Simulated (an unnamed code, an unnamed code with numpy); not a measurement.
# Carriers in MoS2, part 3 of 3

Wanted: the gap, valleys, effective masses and constant-relaxation-time transport of MoS2.

unnamed code; DFT PBEsol, scalar-relativistic, plane waves, PAW; PAW set soft_1.

So far. Step 5 (Band mesh and path): The path shows an indirect gap of 1.00 eV (valence top at T, conduction bottom between Γ and S0). The least direct gap is 1.81 eV. Step 8 (Curvature at the band edges): The refined gap is 0.988 eV, 114 meV under the value on the ground-state mesh, which misses an extremum.

**9. Transport from the interpolated bands**

Boltzmann transport with one relaxation time: doping only moves the chemical potential, and τ drops out of the Seebeck and Hall coefficients.

This step: DFT PBEsol, scalar-relativistic, plane waves, PAW; PAW set soft_1 (unnamed code with numpy post-processing).

Numbers from this step:

| Property | Result |
| --- | --- |
| hole density-of-states mass at 300 K | 0.837 m_e, all valleys |
| electron density-of-states mass at 300 K | 2.32 m_e, all valleys; rough where light |
| gap used | 0.988 eV |

Rigid bands, constant relaxation time; rows that the mesh does not resolve are left out; y agrees with x. Transport, by row, the first 40 of 48 rows:

```
T (K)  doping (cm^-3, + holes)  mu - E_VBM (eV)  S x (uV/K)  S z (uV/K)  sigma/tau x (1/(Ω m s))  sigma/tau z (1/(Ω m s))  kappa_e/tau x (W/(m K s))  kappa_e/tau z (W/(m K s))  S² sigma/tau x (W/(m K² s))  S² sigma/tau z (W/(m K² s))  R_H, B along z (cm³/C)  Lorenz number (1e-8 V²/K²)  conductivity mass (m_e)  minority/majority carriers  mean S with tau ~ 1/DOS (uV/K)
  300                 -1.00e21            1.136       -78.4       -69.5                  3.45e19                  4.25e19                    2.56e14                    2.92e14                      2.12e11                      2.05e11                -0.00597                        2.41                    0.758                    1.60e-21                           -23.8
  300                 -3.00e20             1.05      -129.9        -129                  1.11e19                  1.40e19                    7.24e13                    8.76e13                      1.88e11                      2.33e11                 -0.0201                        2.13                    0.699                    1.50e-19                           -85.3
  300                 -1.00e20            1.002      -205.9      -205.9                  3.82e18                  4.80e18                    2.29e13                    2.81e13                      1.62e11                      2.04e11                 -0.0605                        1.98                    0.679                    2.80e-18                          -158.1
  300                 -3.00e19           0.9633      -302.4      -302.6                  1.16e18                  1.46e18                    6.70e12                    8.25e12                      1.06e11                      1.33e11                  -0.202                        1.91                    0.671                    4.20e-17                            -252
  300                 -1.00e19           0.9327      -394.8      -395.2                  3.88e17                  4.87e17                    2.21e12                    2.73e12                      6.05e10                      7.61e10                  -0.605                        1.89                    0.669                    4.10e-16                          -343.5
  300                 -3.00e18           0.9008      -497.8      -498.1                  1.17e17                  1.46e17                    6.62e11                    8.16e11                      2.89e10                      3.63e10                   -2.02                        1.88                    0.668                    4.70e-15                          -446.1
  300                 -1.00e18           0.8722      -592.3      -592.6                  3.89e16                  4.88e16                    2.21e11                    2.72e11                      1.36e10                      1.71e10                   -6.05                        1.88                    0.668                    4.30e-14                          -540.5
  300                 -1.00e17           0.8126      -790.6      -790.9                  3.89e15                  4.88e15                    2.20e10                    2.72e10                       2.43e9                       3.05e9                   -60.5                        1.88                    0.668                    4.30e-12                          -738.7
  300                  1.00e17           0.1359       669.6       668.3                  3.33e15                  3.29e15                    1.87e10                    1.80e10                       1.49e9                       1.47e9                    62.4                        1.85                     0.85                    4.30e-12                           621.7
  300                  1.00e18           0.0759       471.6       470.2                  3.33e16                  3.29e16                    1.87e11                    1.80e11                       7.40e9                       7.28e9                    6.24                        1.86                     0.85                    4.20e-14                           423.9
  300                  3.00e18           0.0466       377.8       376.3                  9.98e16                  9.87e16                    5.63e11                    5.42e11                      1.42e10                      1.40e10                    2.08                        1.86                     0.85                    4.50e-15                           330.6
  300                  1.00e19           0.0123       276.9       275.2                  3.32e17                  3.29e17                    1.90e12                    1.83e12                      2.55e10                      2.49e10                   0.624                        1.89                    0.852                    3.60e-16                           231.7
  300                  3.00e19          -0.0251         190       187.7                  9.92e17                  9.80e17                    5.89e12                    5.67e12                      3.58e10                      3.45e10                   0.208                        1.96                    0.855                    2.80e-17                           149.1
  300                  1.00e20          -0.0857       108.7       105.8                  3.28e18                  3.19e18                    2.11e13                    2.02e13                      3.88e10                      3.57e10                  0.0626                        2.13                    0.866                    8.10e-19                              77
  300                  3.00e20          -0.1863        57.4        55.6                  9.72e18                  9.12e18                    6.73e13                    6.34e13                      3.20e10                      2.82e10                   0.021                        2.31                    0.888                    5.50e-21                            35.8
  300                  1.00e21          -0.4046        27.2        24.6                  3.07e19                  2.75e19                    2.22e14                    1.98e14                      2.26e10                      1.67e10                 0.00635                        2.41                    0.951                    3.60e-25                            12.8
  600                 -1.00e21            1.111      -144.2      -132.6                  3.31e19                  3.84e19                    4.17e14                    4.73e14                      6.87e11                      6.76e11                -0.00592                        2.08                    0.809                    2.60e-11                           -68.8
  600                 -3.00e20            1.013      -221.9      -212.6                  1.05e19                  1.27e19                    1.32e14                    1.48e14                      5.15e11                      5.72e11                   -0.02                        2.04                    0.755                    5.70e-10                          -148.9
  600                 -1.00e20           0.9443      -307.3      -299.3                  3.55e18                  4.34e18                    4.40e13                    4.93e13                      3.35e11                      3.89e11                 -0.0602                           2                    0.739                     6.50e-9                          -235.4
  600                 -3.00e19           0.8776      -407.6      -400.1                  1.07e18                  1.31e18                    1.32e13                    1.48e13                      1.78e11                      2.10e11                  -0.201                        1.98                    0.733                     7.90e-8                            -336
  600                 -1.00e19           0.8195      -501.3      -493.9                  3.59e17                  4.39e17                    4.39e12                    4.92e12                      9.01e10                      1.07e11                  -0.603                        1.97                    0.731                     7.30e-7                          -429.7
  600                 -3.00e18           0.7567      -604.7      -597.3                  1.08e17                  1.32e17                    1.32e12                    1.48e12                      3.94e10                      4.71e10                   -2.01                        1.97                     0.73                     8.20e-6                          -533.1
  600                 -1.00e18           0.6998      -699.1      -691.8                  3.59e16                  4.40e16                    4.45e11                    4.98e11                      1.75e10                      2.10e10                   -6.02                           2                     0.73                     7.40e-5                          -627.1
  600                 -1.00e17           0.5811      -883.3      -878.9                  3.64e15                  4.45e15                    1.06e11                    1.09e11                       2.84e9                       3.44e9                   -58.7                        4.58                    0.726                      0.0073                          -771.9
  600                  1.00e17           0.3265       744.4       736.5                  3.33e15                  3.23e15                    1.05e11                    1.17e11                       1.85e9                       1.75e9                    60.7                        5.52                    0.861                      0.0073                           708.1
  600                  1.00e18           0.2075         563       559.2                  3.28e16                  3.18e16                    3.76e11                    3.54e11                      1.04e10                       9.93e9                    6.26                        1.89                    0.868                     7.30e-5                           514.2
  600                  3.00e18           0.1501       468.8         465                  9.84e16                  9.52e16                    1.11e12                    1.04e12                      2.16e10                      2.06e10                    2.09                        1.86                    0.869                     8.00e-6                             420
  600                  1.00e19           0.0856       366.1       362.3                  3.28e17                  3.17e17                    3.71e12                    3.48e12                      4.39e10                      4.16e10                   0.627                        1.87                     0.87                     6.90e-7                           317.9
  600                  3.00e19           0.0224       274.3       270.4                  9.81e17                  9.47e17                    1.13e13                    1.06e13                      7.38e10                      6.92e10                   0.209                         1.9                    0.872                     6.80e-8                           227.7
  600                  1.00e20          -0.0613       179.8         176                  3.25e18                  3.11e18                    3.89e13                    3.64e13                      1.05e11                      9.62e10                  0.0628                        1.98                    0.879                     4.10e-9                           137.5
  600                  3.00e20          -0.1747       107.3         104                  9.63e18                  8.99e18                    1.25e14                    1.14e14                      1.11e11                      9.73e10                   0.021                        2.14                    0.898                    1.50e-10                            72.1
  600                  1.00e21          -0.3968        57.4        50.8                  3.05e19                  2.71e19                    4.57e14                    3.79e14                      1.01e11                      6.97e10                 0.00636                        2.44                    0.959                    6.20e-13                            23.1
  900                 -1.00e21            1.072      -187.5      -178.4                  3.03e19                  3.42e19                    4.71e14                    5.34e14                      1.07e12                      1.09e12                -0.00588                        1.73                    0.891                     1.00e-7                          -110.2
  900                 -3.00e20           0.9536      -278.8      -268.9                  9.55e18                  1.11e19                    1.52e14                    1.71e14                      7.42e11                      8.01e11                 -0.0199                        1.75                    0.841                     1.60e-6                          -198.7
  900                 -1.00e20           0.8604        -369      -359.2                  3.23e18                  3.78e18                    5.16e13                    5.80e13                      4.40e11                      4.88e11                 -0.0598                        1.75                    0.825                     1.60e-5                          -288.6
  900                 -3.00e19           0.7641      -470.8      -461.1                  9.75e17                  1.14e18                    1.59e13                    1.78e13                      2.16e11                      2.43e11                    -0.2                        1.78                     0.82                     1.80e-4                          -389.5
  900                 -1.00e19           0.6782      -562.6      -553.4                  3.26e17                  3.83e17                    6.35e12                    6.91e12                      1.03e11                      1.17e11                  -0.595                         2.1                    0.817                      0.0017                          -473.7
  900                 -3.00e18           0.5858      -640.4        -636                  1.01e17                  1.18e17                    5.32e12                    5.26e12                      4.15e10                      4.79e10                   -1.86                         5.5                    0.805                       0.018                          -476.6
  900                 -1.00e18           0.5097        -579        -601                  4.21e16                  4.83e16                    9.59e12                    9.20e12                      1.41e10                      1.75e10                   -3.58                        23.8                        -                        0.13                          -142.1
  900                 -1.00e17           0.4392      -157.8      -233.9                  2.68e16                  2.88e16                    1.44e13                    1.46e13                       6.67e8                       1.58e9                  -0.781                        58.7                        -                        0.78                           355.8
```

Mean of the diagonal. Table of Seebeck coefficient by p-type doping:

```
p-type doping (cm^-3)  300 K (μV/K)  600 K (μV/K)  900 K (μV/K)
               1.0e17           669           742         -19.3
               1.0e18           471           562           419
               3.0e18           377           468           492
               1.0e19           276           365           416
               3.0e19           189           273           326
               1.0e20           108           179           228
               3.0e20          56.8           106           148
               1.0e21          26.3          55.2          87.6
```

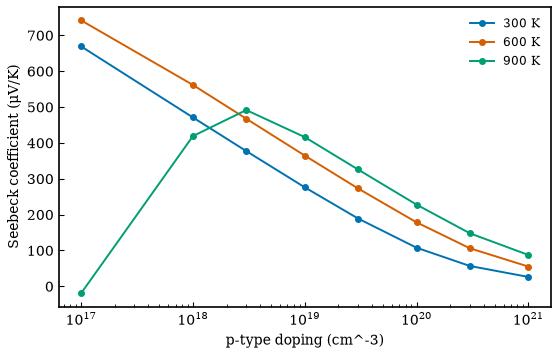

Seebeck coefficient against p-type doping.

The density of states has structure finer than the step of the table below, so its rows give means over 0.25 eV, whole bins alone (the curve runs from -1.5 to 2.48 eV). Peaks (eV: height): -1.420: 4.47, 1.780: 6.36, 1.900: 4.96, 2.220: 7.74.

Table of density of states by energy, zero at the valence-band maximum; means over each step:

```
energy (eV)  density of states (states/eV/cell)
      -1.25                                2.70
      -1.00                                1.95
      -0.75                               0.954
      -0.50                               0.270
      -0.25                               0.155
       0.00                              0.0340
       0.25                                   0
       0.50                                   0
       0.75                                   0
       1.00                               0.175
       1.25                                1.27
       1.50                                2.34
       1.75                                4.07
       2.00                                3.68
       2.25                                5.06
```

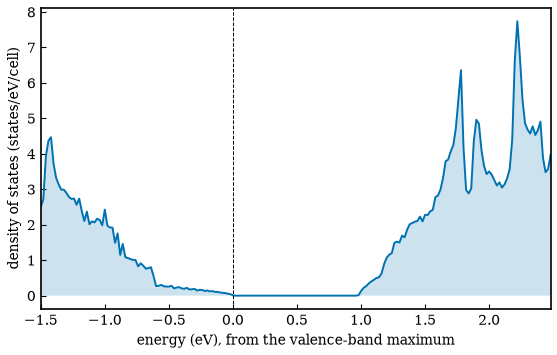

Density of states, plotted against energy.

The hot, lightly doped rows show conduction by both carriers. Its onset is set by the gap, which a semilocal level does not get right.

Settings: bands on 12×12×12 points, 1081 star functions (5 a point), sums on 88×88×88; no shift of the gap.

The thermal density-of-states mass of electrons, 2.3 mₑ, agrees with 2.1 mₑ from the curvature and the valley count.

**10. Summary of results**

| Quantity | Value |
| --- | --- |
| gap | 0.988 eV, indirect |
| valence-band maximum | T |
| conduction-band minimum | k = (0, 0.18, -0.18) |
| electron masses (mₑ) | 0.538, 0.609, 0.792 |
| electron valleys | 6 |
| hole masses (mₑ) | 0.818, 0.847, 0.847 |
| Seebeck coefficient at 300 K, n-type 1e19 cm⁻³ (x, y, z) | -395, -395, -395 µV/K |
| Seebeck coefficient at 300 K, p-type 1e19 cm⁻³ (x, y, z) | 277, 277, 275 µV/K |

In words: MoS2 has an indirect gap of 0.99 eV at this level, from T to k = (0, 0.18, -0.18), with conductivity masses of 0.63 mₑ (from the curvature) for electrons and 0.84 mₑ for holes. At 1e20 cm⁻³ and 300 K the power factor over τ is larger for electrons, by a factor of 4.7; equal relaxation times are assumed, which favours heavy bands. At low doping and high temperature, carriers excited across this gap cut the Seebeck coefficient and raise the Lorenz number. Between 1e17 and 1e18 cm⁻³ the Seebeck coefficient of holes falls by 198 µV/K, the (k/e) ln 10 = 198 µV/K a decade of a non-degenerate gas. The Lorenz number goes from 1.85 there (1.86 for one parabolic band at constant τ) to 2.41 at 1e21 cm⁻³, near the degenerate limit of 2.44, in 1e-8 V²/K². Semilocal functionals usually give gaps that are too small, and light masses that are too light along with them. Spin–orbit coupling is left out, which can shift and split bands of the heavier elements. The PAW files were made for PBE, whichever functional acts on the valence electrons. If the crystal is layered, the relaxed spacing and all that follows from it lack the dispersion forces that bind the layers.

Wall times in the study that this comes from, which may hold more runs than are used here (unnamed code, PBEsol, MoS2, 3 atoms, cutoff 420 eV), all on 8 threads of Arm Neoverse V2, shared host:

| run | k-mesh | dense mesh | runs | wall time |
| --- | --- | --- | --- | --- |
| SCF | 6×6×6 | – | 1 | 0.53 s |
| cell relaxation | 9×9×9 | – | 2 | 2.7 to 8.5 s each |
| SCF, dense-mesh levels and bands, from a saved state | 9×9×9 | 12×12×12 | 1 | 3.3 s |
| SCF and states at listed k-points, from a saved state | 9×9×9 | – | 3 | 1.4 to 2.7 s each |

Each time is that of one step. Some steps read the files of earlier runs, which need not all be listed here.

[Launcher and loader lines and one remark on files are left out of these logs.]

[Logs are printed without paths, hosts, clocks, repeated set-up lines and the standing remarks that a program may print on its own settings, such as how far it seeks lower states.]

[Hosts, paths, dates, database ids (printed as entryN), source tags and the programs' standing remarks are cut or masked in the printed files.]
